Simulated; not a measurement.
# BaLiF3 (Pm-3m):H_i (+1), local modes and isotope shifts

Which modes are local to H_i in BaLiF3 (Pm-3m), and how do they shift with mass?

Program: an electronic-structure code. Level of theory: plane-wave PAW DFT, r2SCAN; finite-displacement force constants among the atoms nearest to a defect, the others at rest. Results are calculated unless marked as measured.

**1. The starting structure**

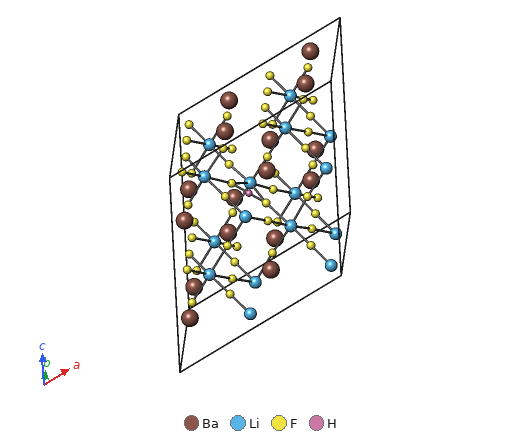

The starting structure, seen slightly off an axis (barium brown, lithium blue, fluorine yellow, hydrogen pink).

The cell holds 81 atoms: 16 Ba, 16 Li, 48 F and 1 H. Its edges and angles: a = 11.263 Å, b = 11.263 Å, c = 11.263 Å, α = 60.0°, β = 60.0°, γ = 60.0°. It derives from BaLiF3 (space group Pm-3m). Nearest the centre at fractional (0.438, 0.312, 0.812): F55 at 0.86 Å, H81 at 1.02 Å, Li14 at 1.28 Å, F8 at 1.97 Å, F40 at 2.20 Å, F49 at 2.20 Å, F77 at 2.27 Å, Ba71 at 3.03 Å. The cell carries charge +1.

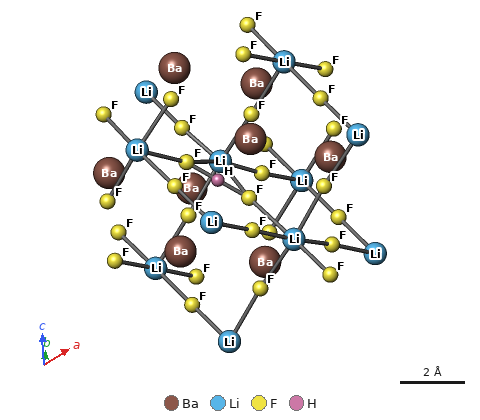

The atoms within 5 Å of the centre.

The cell's shortest repeat is 11.3 Å.

**2. Vibrational modes, charge +1**

Displacing only the atoms next to the defect is far cheaper than the whole cell and serves for modes that stay there; each atom costs up to six self-consistent solves.

The 7 atoms nearest to the defect's starting centre are displaced in turn, the others stay at rest.

phon.qp1/input.yaml

```yaml
crystal:
  lattice:
    - [0.0, 7.96391308, 7.96391308]
    - [7.96391308, 0.0, 7.96391308]
    - [7.96391308, 7.96391308, 0.0]
  atoms:
    - { symbol: Ba, position: [-0.00023116426, -0.00153510271, 0.00130515427] }
    - { symbol: Ba, position: [0.25210402027, 0.25025667556, 0.25231733309] }
    - { symbol: Li, position: [0.12380557535, 0.11749493381, 0.12641185158] }
[... 2 atom lines left out ...]
    - { symbol: F, position: [0.2515149267, 0.00050038187, -0.00129735421] }
[... 1 atom line left out ...]
    - { symbol: F, position: [0.27548879793, 0.24676331549, -0.02525938671] }
    - { symbol: F, position: [0.0063785199, 0.25040263438, -0.00354587678] }
    - { symbol: F, position: [0.25375929257, 0.00300880545, 0.24383462166] }
[... 1 atom line left out ...]
    - { symbol: Ba, position: [0.23979759288, 0.24943634677, 0.73821821537] }
[... 1 atom line left out ...]
    - { symbol: Li, position: [0.37586934794, 0.40826106493, 0.87433619663] }
[... 6 atom lines left out ...]
    - { symbol: Ba, position: [-0.00211727159, 0.50446864865, -0.00187976815] }
[... 4 atom lines left out ...]
    - { symbol: F, position: [0.24749007254, 0.5028216275, 0.00271569958] }
[... 5 atom lines left out ...]
    - { symbol: Ba, position: [0.24889861012, 0.75669670917, 0.7472673748] }
    - { symbol: Li, position: [0.1260830928, 0.62578306997, 0.62450982529] }
[... 2 atom lines left out ...]
    - { symbol: F, position: [0.25044589221, 0.50001330245, 0.49999858267] }
    - { symbol: F, position: [0.00156184454, 0.50003274729, 0.74889542665] }
[... 2 atom lines left out ...]
    - { symbol: F, position: [0.25359542008, 0.50159587164, 0.75189637283] }
    - { symbol: Ba, position: [0.51199628641, -0.0227552102, 0.01041299857] }
[... 1 atom line left out ...]
    - { symbol: Li, position: [0.62569038616, 0.12617293685, 0.12412395467] }
[... 2 atom lines left out ...]
    - { symbol: F, position: [0.75020744709, 0.00025181231, -0.00023378656] }
    - { symbol: F, position: [0.50131440974, 0.00027870542, 0.24864597955] }
[... 1 atom line left out ...]
    - { symbol: F, position: [0.4983274811, 0.25688899073, -0.0033709724] }
[... 2 atom lines left out ...]
    - { symbol: Ba, position: [0.75395896698, 0.25028542631, 0.75049012012] }
    - { symbol: Li, position: [0.62798387656, 0.1175714414, 0.62223389313] }
[... 1 atom line left out ...]
    - { symbol: F, position: [0.4770318015, 0.24691142459, 0.77319405129] }
[... 1 atom line left out ...]
    - { symbol: F, position: [0.5001712673, 0.00064518133, 0.75004997529] }
    - { symbol: F, position: [0.74337943503, 0.2512832536, 0.50684155524] }
    - { symbol: F, position: [0.49805722504, 0.25041196942, 0.50471797779] }
    - { symbol: F, position: [0.74550001845, 0.00296140541, 0.75215715486] }
    - { symbol: Ba, position: [0.50293695872, 0.50265359834, 0.0013109582] }
[... 9 atom lines left out ...]
    - { symbol: Ba, position: [0.4997271502, 0.50452770864, 0.49624456513] }
[... 1 atom line left out ...]
    - { symbol: Li, position: [0.62581976038, 0.6264904094, 0.62437091263] }
[... 2 atom lines left out ...]
    - { symbol: F, position: [0.75105615751, 0.50104596145, 0.49915811205] }
    - { symbol: F, position: [0.50417440384, 0.50296578973, 0.74603605634] }
[... 1 atom line left out ...]
    - { symbol: F, position: [0.50019977575, 0.75189893978, 0.49917679463] }
    - { symbol: F, position: [0.75102218365, 0.50106591358, 0.75000958094] }
    - { symbol: H, position: [0.37631565104, 0.24595590657, 0.87390919924] }
  host:
    repeats: [2, 2, 2]
    atoms:
      - { symbol: Ba, position: [0.0, 0.0, 0.0] }
      - { symbol: Ba, position: [0.5, 0.5, 0.5] }
      # ... 8 more atoms of the perfect host
total_charge: 1
basis:
  ecutwfc: 500
  xc_grid: 2
hamiltonian:
  xc: r2scan
kpoints:
  mp_grid: { grid: [1, 1, 1] }
scf:
  occupations: { method: fermi_dirac, width: 0.01 }
  max_iter: 60
output: {}
checkpoint:
  read: "../qp1.relax_smeared.run"
  write: "../phon.qp1.run"
  compress: false
  write_wavefunctions: false
  write_every: 100000
phonons:
  supercell: [1, 1, 1]
  displaced_sites: [7, 13, 39, 48, 54, 76, 80]
```

Run with:

```
> dft run input.yaml --threads 4 --pin off --max-ram 7536MiB --backend cpu --events-out ev --progress --plain --runs-dir out
```

Numbers of over 12 decimals in the logs are rounded to 6 here.

The log of the run:

```text
[... repeated set-up lines and file paths are left out, and long positions are rounded to six places ...]
Warning: basis.xc_grid 2: finite-displacement phonons take 5 at the least, and a number is run as typed, so the frequencies can be off [figures from the program's tests cut]
Engine: dft, aarch64-unknown-linux-gnu
Pseudopotentials: kind: paw
Pseudopotential: Ba, paw, valence charge 10, recommended cutoff 500 eV (meta_gga), Ba.paw
Pseudopotential: Li, paw, valence charge 3, recommended cutoff 500 eV (meta_gga), Li.paw
Pseudopotential: F, paw, valence charge 7, recommended cutoff 500 eV (meta_gga), F.paw
Pseudopotential: H, paw, valence charge 1, recommended cutoff 500 eV (meta_gga), H.paw
Functional definition: r2SCAN
  parameter k0 = 0.174
  parameter k1 = 0.065
  parameter a1 = 4.9479
  exchange = r2scan_x(k0 = k0, k1 = k1, a1 = a1)
  correlation = r2scan_c
Crystal: 81 atoms, lattice volume = 1010.205 Å³
Basis set: ecut = 500 eV, 25749 PW (Γ), exchange–correlation on 180×180×180 points (8 copies of the dense FFT grid, shifted against one another)
Bands: 353, of which v1, the nominal top of the filled ones, is band 272 counted from 1 (271 counted from 0)
Symmetry: 1 space group operations
k-points: 1
Non-local potential: Ba, projectors of the file, l = 0: 3, l = 1: 2, l = 2: 2, l = 3: 2
Non-local potential: Li, projectors of the file, l = 0: 3, l = 1: 2, l = 2: 1
Non-local potential: F, projectors of the file, l = 0: 2, l = 1: 2, l = 2: 1
Non-local potential: H, projectors of the file, l = 0: 2, l = 1: 1
PAW form: soft (Blöchl's): semilocal exchange-correlation on the pseudo side does not see the compensation charge
PAW frozen core: Ba, regenerated for the run's functional (the file was generated under x = pbe(κ = 0.804, μ = 0.219515), c = pbe(β = 0.066725))
PAW frozen core: F, regenerated for the run's functional (the file was generated under x = pbe(κ = 0.804, μ = 0.219515), c = pbe(β = 0.066725))
PAW one-centre angular grid: Ba, 302 points (default); XC on 160 Gauss nodes
PAW one-centre angular grid: Li, 302 points (default); XC on 327 of its mesh's 2665 points in the sphere
PAW one-centre angular grid: F, 302 points (default); XC on 160 Gauss nodes
PAW one-centre angular grid: H, 302 points (default); XC on 160 Gauss nodes
Initial density: read from a saved state, or passed on in memory by an earlier SCF of this step, an earlier step, the calling program or the single point that the run made first
Initial wavefunctions: those read from a saved state, or passed on in memory by an earlier step or the calling program
Functional: x = r2scan, c = r2scan; τ floored in thin density (d = 2e-4 eV/Å³)
iter 1 solved again at ethr=2.98e-12 eV; its pass at ethr=3.10e-3 eV (dr2=1.62e-8 eV) is discarded
SCF iter   1: F=—  HF=-137768.735467 eV  |F-HF|=—  |Δ(HF+E_count)|=         —  Δρ=1.60e-6  dr2=1.62e-8  dr2_τ=2.02e-9  ethr=2.98e-12  ⟨swp⟩=3.0  Hψ=1251  notcnv=0
preconditioner: auto → Resta (q_TF=auto, 2.461 Å⁻¹)  ε∞=3.1  [insulator: Δε(μ)=7.376 eV  Ē_g=18.041 eV  σ=0.010 eV  W_gap=1.00  n_scr=258 (ndim 8)  ℏωp=26.4 eV  f_vac=0.000  D(μ)=0.00/eV (n_scr^D=0)  ε∞_Penn≈3.1]
SCF iter   2: F=—  HF=-137768.735467 eV  |F-HF|=—  |Δ(HF+E_count)|=   4.48e-9  Δρ=9.37e-7  dr2=6.69e-9  dr2_τ=6.97e-10  ethr=2.97e-12  ⟨swp⟩=2.0  Hψ=454  notcnv=0
SCF iter   3: F=—  HF=-137768.735467 eV  |F-HF|=—  |Δ(HF+E_count)|=   2.68e-9  Δρ=2.37e-7  dr2=3.03e-10  dr2_τ=3.98e-10  ethr=1.23e-12  ⟨swp⟩=3.0  Hψ=605  notcnv=0
SCF iter   4: F=-137768.735467 eV  HF=-137768.735467 eV  |F-HF|=8.73e-11  |Δ(HF+E_count)|=  6.11e-10  Δρ=7.50e-8  dr2=1.40e-11  dr2_τ=5.17e-11  ethr=1.00e-12  ⟨swp⟩=4.0  Hψ=1140  notcnv=0
SCF 1 converged in 4 iterations: F = -137768.735467 eV  dr2 = 1.40e-11
[...]
SCF 2 converged in 2 iterations: F = -137768.735467 eV  dr2 = 4.69e-12
[...]
SCF 10 converged in 5 iterations: F = -137768.735428 eV  dr2 = 1.33e-12
[...]
SCF 11 converged in 8 iterations: F = -137768.735453 eV  dr2 = 3.98e-13
[...]
SCF 12 converged in 4 iterations: F = -137768.735454 eV  dr2 = 5.94e-12
[...]
SCF 13 converged in 8 iterations: F = -137768.735428 eV  dr2 = 3.65e-12
[...]
SCF 14 converged in 4 iterations: F = -137768.735435 eV  dr2 = 2.09e-12
[...]
SCF 40 converged in 5 iterations: F = -137768.735459 eV  dr2 = 1.22e-12
[...]
SCF 41 converged in 8 iterations: F = -137768.735456 eV  dr2 = 3.96e-13
[...]
SCF 42 converged in 5 iterations: F = -137768.735457 eV  dr2 = 1.94e-12
[...]
SCF 43 converged in 8 iterations: F = -137768.735441 eV  dr2 = 3.78e-13
[...]
SCF 44 converged in 4 iterations: F = -137768.735436 eV  dr2 = 1.66e-12
SCF converged after 2 iterations
Free energy (F): -137768.735467 eV
Harris-Foulkes:  -137768.735467 eV  (|F-HF|=5.82e-11)
Internal energy: -137768.735467 eV  (E = F + TS)
E sigma→0 (E₀):  -137768.735467 eV
Fermi energy:    8.180707 eV
--- Per-component energies (eV) ---
  E_band       = -2804.743263
  E_kinetic    = 13131.952959
  E_local      = -30725.450137  (includes V_loc(G=0)·N_el)
  E_nonlocal   = 3850.688079
  E_hartree    = 11410.718785
  E_xc         = -6557.239850
  E_vxc        = -8277.712062  (∫ρ·V_xc dr)
  E_paw        = -94118.590117  (= ΣΔE_a)
  E_vpaw       = -4149.555428  (= ΣTr[D̂ρ^β])
  E_aug_tail   = 0.051274  (compensation charges beyond the density's cutoff)
  E_vtau       = 543.844483  (kinetic-family band-sum trace: ∫τ·v_τ [+ j·A + Jᵃ·Aᵃ] dr)
  E_ewald      = -34760.486323
  E_core_change = -0.380139  (= ΣΔE_core)
  E_smearing   = -0.000000  (= −TS)
  E_closure    = -0.000000  (closes the sum)
  E_deformation_potential = 18.024788  (in the stress; not in F)
  Σ components = -137768.735467   (vs F -137768.735467, Δ=0.00e0)
--- Forces (eV/Å), atoms counted from 1 ---
  atom   1  Ba     0.00015048     0.00059525    -0.00254423
  atom   2  Ba     0.00102204     0.00083512     0.00016607
  [... 5 atoms left out ...]
  atom   8  F      0.00216725    -0.00014026    -0.00148341
  [... 5 atoms left out ...]
  atom  14  Li    -0.00036738     0.00009424    -0.00084576
  [... 11 atoms left out ...]
  atom  26  F     -0.00041860    -0.00022644     0.00047032
  [... 13 atoms left out ...]
  atom  40  F      0.00053773    -0.00040887     0.00039345
  [... 8 atoms left out ...]
  atom  49  F      0.00030481    -0.00031115     0.00001688
  [... 2 atoms left out ...]
  atom  52  Ba    -0.00213760     0.00066583    -0.00246511
  [... 2 atoms left out ...]
  atom  55  F      0.00155225    -0.00005074    -0.00051479
  [... 15 atoms left out ...]
  atom  71  Ba    -0.00234409    -0.00042025    -0.00306530
  [... 5 atoms left out ...]
  atom  77  F     -0.00042819    -0.00028292     0.00104610
  [... 3 atoms left out ...]
  atom  81  H     -0.00104190    -0.00011659    -0.00055078
  max |Σ_I F_I| component: 1.30e-2 eV/Å
--- Band table (eV) ---
  k-point 0: bands = ["-37.7920", "-37.4235", "-37.4212", "-37.3254", [... 345 left out ...] "16.8912", "16.8980", "16.9814", "17.0713"]
--- Phonons: 42 displaced members + reference (amplitude 0.0025 Å, Σ member SCF iterations 257) ---
  symmetry images taken by strict's conditions (phonons.symmetry_images: auto; settled by no image being taken that strict refuses)
  force constants formed among 7 of 81 sites (F 7, Li 13, F 39, F 48, F 54, F 76, H 80); the other 74 at rest. The modes move the named sites alone.
  the frequencies, the zero-point energy and the sums are of the block with the acoustic sum rule laid on its rows. Row sums over every site: 7.9e-2 eV/Å² at the most
  transpose residual: 2.1e-4 eV/Å²
  largest component of a force at the reference: 2.2e-3 eV/Å on a named site, 3.3e-3 eV/Å on a site at rest
  frequencies among the named sites at Γ of the cell (cm⁻¹): 107.72 155.75 172.45 183.66 188.93 200.06 200.20 226.80 243.01 244.38 263.15 281.50 289.52 331.75 363.22 509.71 548.27 656.14 1289.00 1381.56 1474.29
  unstable modes among the named sites: 0
  frequencies as built, with no sum rule (cm⁻¹): 108.61 155.83 172.15 183.57 188.73 199.65 200.10 226.35 242.65 244.12 263.19 280.98 288.58 331.35 362.99 510.64 548.14 656.32 1289.04 1381.07 1474.54
  zero-point energy: 0.577213 eV/cell   skipped modes (ω ≤ 0): 0
  not written: the harmonic force-constant file, the file of eigenvectors (these modes' are written with the force constants), the density of states and the dispersion, which are of every site
```

Run time: 10 min. Hardware: 4 threads of Arm Neoverse V2, shared host; peak memory 2.2 GiB.

The column dr2 measures how far the density is from self-consistency, as an energy; F and HF (Harris–Foulkes) agree once it is small.

Frequencies (cm⁻¹): 108, 156, 172, 184, 189, 200, 200, 227, 243, 244, 263, 282, 290, 332, 363, 510, 548, 656, 1289, 1382, 1474.

The highest modes, neighbours within 0.3 cm⁻¹ together, with the atoms that hold the largest share of the mass-weighted motion:

| mode (cm⁻¹) | modes | mostly on | share |
| --- | --- | --- | --- |
| 1474 | 1 | H81 | 0.97 |
| 1382 | 1 | H81 | 0.95 |
| 1289 | 1 | H81 | 0.98 |
| 656 | 1 | 2 F atoms | 0.99 |
| 548 | 1 | Li14 | 0.77 |
| 510 | 1 | Li14 | 0.95 |
| 363 | 1 | Li14 | 0.87 |
| 332 | 1 | 4 F atoms | 0.88 |
| 290 | 1 | 5 F atoms | 0.94 |
| 282 | 1 | 4 F atoms | 0.94 |
| 263 | 1 | 4 F atoms | 0.97 |
| 244 | 1 | 4 F atoms | 0.99 |

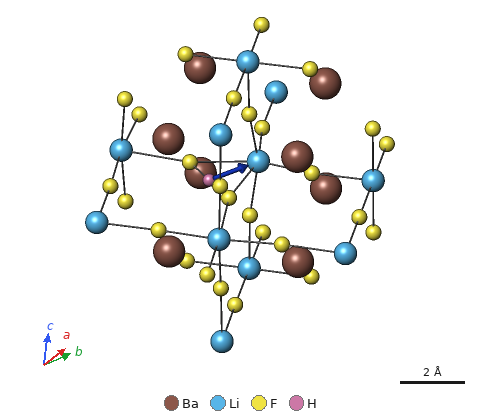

Displacements in the mode at 1474 cm⁻¹; arrows are exaggerated.

The same force constants with one atom's mass changed (harmonic; one of equivalent atoms and modes; a selection: the three modes with most weight on each atom were tried, and rows pass where the shift fits the atom's share). 0.113 u is the muon, whose zero-point motion makes the harmonic value poor.

| atom | mass (u) | new mass (u) | mode (cm⁻¹) | with the new mass (cm⁻¹) | old over new |
| --- | --- | --- | --- | --- | --- |
| H81 | 1.008 | 0.113 | 1474 | 4340 | 0.340 |
| H81 | 1.008 | 0.113 | 1382 | 4031 | 0.343 |
| H81 | 1.008 | 0.113 | 1289 | 3805 | 0.339 |
| H81 | 1.008 | 2.014 | 1474 | 1060 | 1.391 |
| H81 | 1.008 | 2.014 | 1382 | 1002 | 1.379 |
| H81 | 1.008 | 2.014 | 1289 | 923 | 1.397 |
| H81 | 1.008 | 3.016 | 1474 | 882 | 1.671 |
| H81 | 1.008 | 3.016 | 1382 | 840 | 1.644 |
| H81 | 1.008 | 3.016 | 1289 | 764 | 1.688 |
| Li14 | 6.940 | 6.015 | 548 | 580 | 0.946 |
| Li14 | 6.940 | 6.015 | 510 | 546 | 0.934 |
| Li14 | 6.940 | 6.015 | 363 | 387 | 0.938 |

**3. Summary of results**

- atoms displaced: 7
- highest modes: 1474, 1382, 1289, 656 cm⁻¹
- highest mode lies on: H81, share 0.97

What this shows: The highest mode among the displaced atoms lies at 1474 cm⁻¹, with a share of 0.97 on H81. More than 3 % above the host's highest zone-centre mode (486 cm⁻¹, from a linear-response run of the host's unit cell, which may be at another functional or a lower cutoff, so it is good to some per cent) lie 1474 cm⁻¹ (H81), 1382 cm⁻¹ (H81), 1289 cm⁻¹ (H81), 656 cm⁻¹ (2 F atoms), 548 cm⁻¹ (Li14), 510 cm⁻¹ (Li14). A mode above the host's spectrum can't spread into the crystal, and holding atoms can only lower the highest mode, so that one is local unless the host has higher modes off the zone centre. In the relaxed cell the nearest neighbours of H81 are F55 at 1.13 Å, F8 at 1.14 Å and Li14 at 1.83 Å. Deuterium moves the 1474 cm⁻¹ mode to 1060 cm⁻¹, a ratio of 1.391 against √2 = 1.414 for a hydrogen on a fixed wall. Limits: harmonic modes at zero temperature, the far atoms held, one cell of 81 atoms sampled at the zone centre, and r2SCAN's own bond lengths, which move frequencies by a few per cent. The run warns that the grid of the exchange–correlation energy is coarse for finite displacements.

[Logs are printed without paths, hosts, clocks, repeated set-up lines and the standing remarks that a program may print on its own settings, such as how far it seeks lower states.]

[Hosts, paths, dates, database ids (printed as entryN), source tags and the programs' standing remarks are cut or masked in the printed files.]

[For some hosts the program warned that the k-mesh of the response run may be too coarse for force constants and the static dielectric constant; such warnings are not shown here.]
